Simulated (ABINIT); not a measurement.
# Atoms in LiF

LiF in the hexagonal space group P6₃mc; a = 3.030 Å and c = 4.650 Å. The picture shows the structure after relaxing cell and atoms with LDA in ABINIT.

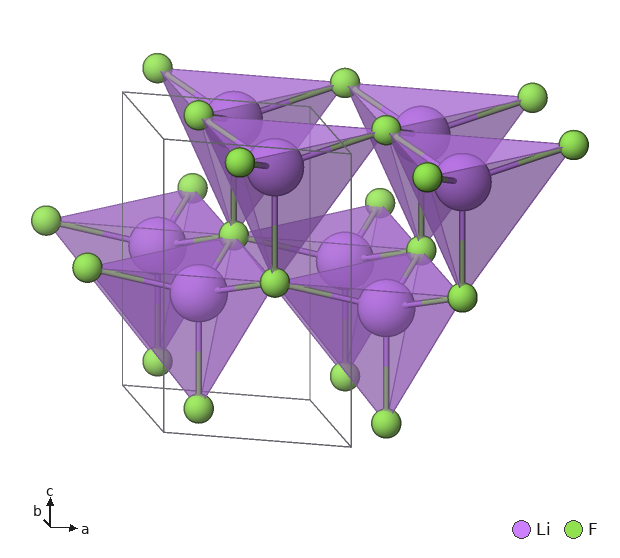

The Li atoms sit inside the shaded polyhedra. The frame is the conventional cell. Atoms beyond the cell are drawn where they complete the neighbours of those inside.

Around each Li lie four F, at the corners of a tetrahedron, 1.82–1.83 Å away. The LiF₄ tetrahedra share corners with one another. Each F is bound to four Li. Taken together, the bonds run through the whole crystal in three dimensions.

The conventional cell holds 2 formula units in 37.0 Å³, which makes a density of 2.33 g/cm³. This is not the usual form of LiF, which has the space group Fm3̄m.

The run (ABINIT, relax cell and atoms, LDA, LiF, 4 atoms, k-mesh 6×6×4, cutoff 42 Ha) took 2.2 min on 4 MPI ranks of Arm Neoverse V1, shared host.
